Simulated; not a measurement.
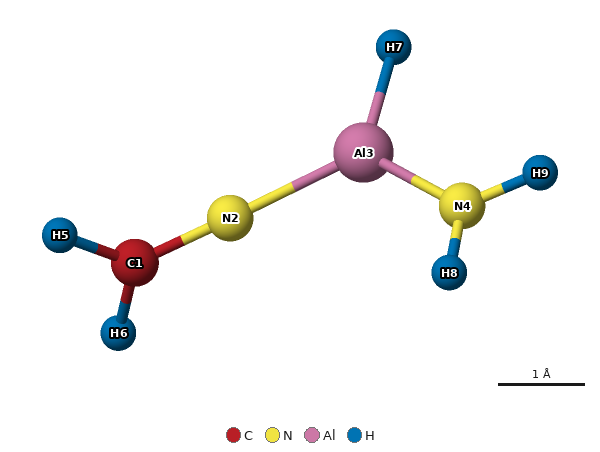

**Figure 1.** The input geometry (ball-and-stick view, seen at a tilt; atoms are numbered from 1 in the order of the input). Sticks mark near contacts.

Run report: CH$_{5}$AlN$_{2}$, single-point calculation

CH$_{5}$AlN$_{2}$, computed with RKS SPW92 (LDA)/def2-TZVPP.

The geometry comes from this level: PBE0-D4/def2-TZVP.

Output
```
Functional definition: SPW92
  name "SPW92"
  cite "Dirac, Proc. Camb. Phil. Soc. 26, 376 (1930) doi:10.1017/S0305004100016108"
  cite "Slater, Phys. Rev. 81, 385 (1951) doi:10.1103/PhysRev.81.385"
  cite "Perdew & Wang, Phys. Rev. B 45, 13244 (1992) doi:10.1103/PhysRevB.45.13244"
  exchange = slater_x
  correlation = pw_c
1054 factors; their error is unknown
mean field evaluation 1: about -10614.5742 eV, gradient 1.0e2 eV
mean field evaluation 2: about -10542.3719 eV, gradient 1.8e2 eV
mean field evaluation 4: about -10632.0976 eV, gradient 3.4e1 eV
mean field evaluation 8: about -10634.6052 eV, gradient 1.1e-1 eV
mean field evaluation 16: about -10634.5925 eV, gradient 2.9e-4 eV
mean field -10634.59247481 eV, -390.8140650637 hartree, gradient 1.8e-5 eV, S^2 0.000000; 0 other end points of the search recorded, 0 dependent functions left out
reference -10634.59251950 eV, -390.8140667060 hartree; 19, 19 occupied and 186, 186 virtual orbitals, 1054 factors
Total energy: -10634.59251950 eV, -390.8140667060 hartree
```

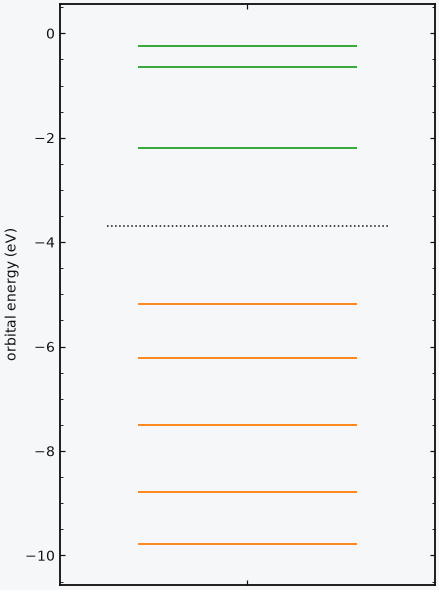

**Figure 2.** Orbital energies near the frontier; the dotted line parts filled from empty levels, and levels within 0.02 eV of each other stand side by side. Highest filled −5.19 eV, lowest empty −2.20 eV, 2.99 eV apart.

This output came from the following input.

Input file
```yaml
crystal:
  periodic: [false, false, false]
  atoms:
    - {symbol: C, position_ang: [-0.060988, 2.007392, -0.790875]}
    - {symbol: N, position_ang: [0.228357, 0.891185, -0.330708]}
    - {symbol: Al, position_ang: [0.677888, -0.670063, 0.323902]}
    - {symbol: N, position_ang: [-0.582347, -1.861172, 0.659227]}
    - {symbol: H, position_ang: [-0.287068, 2.876243, -0.150080]}
    - {symbol: H, position_ang: [-0.113189, 2.210562, -1.873750]}
    - {symbol: H, position_ang: [2.194999, -0.989969, 0.602579]}
    - {symbol: H, position_ang: [-1.569037, -1.733394, 0.508512]}
    - {symbol: H, position_ang: [-0.400114, -2.777184, 1.034193]}
basis:
  gaussian: {orbitals: def2-TZVPP}
hamiltonian: {xc: lda}
output: {orbitals: {seedname: orbitals}}
```

Launch command:
```bash
dft run in.yaml --threads 2 --pin off --events-out ev --progress --plain --max-ram 4352MiB
```

Results in brief

| quantity | value |
| --- | --- |
| outcome | converged |
| total energy | −10634.5925 eV |
| SCF solution under orbital rotations | stable |
| HOMO | −5.19 eV |
| LUMO | −2.20 eV |
| hardware | 2 threads of Arm Neoverse V1, 23 GiB of memory available, shared host |
| wall time | 1.4 s (CPU time 2.4 s) |
| peak memory | 0.2 GiB |
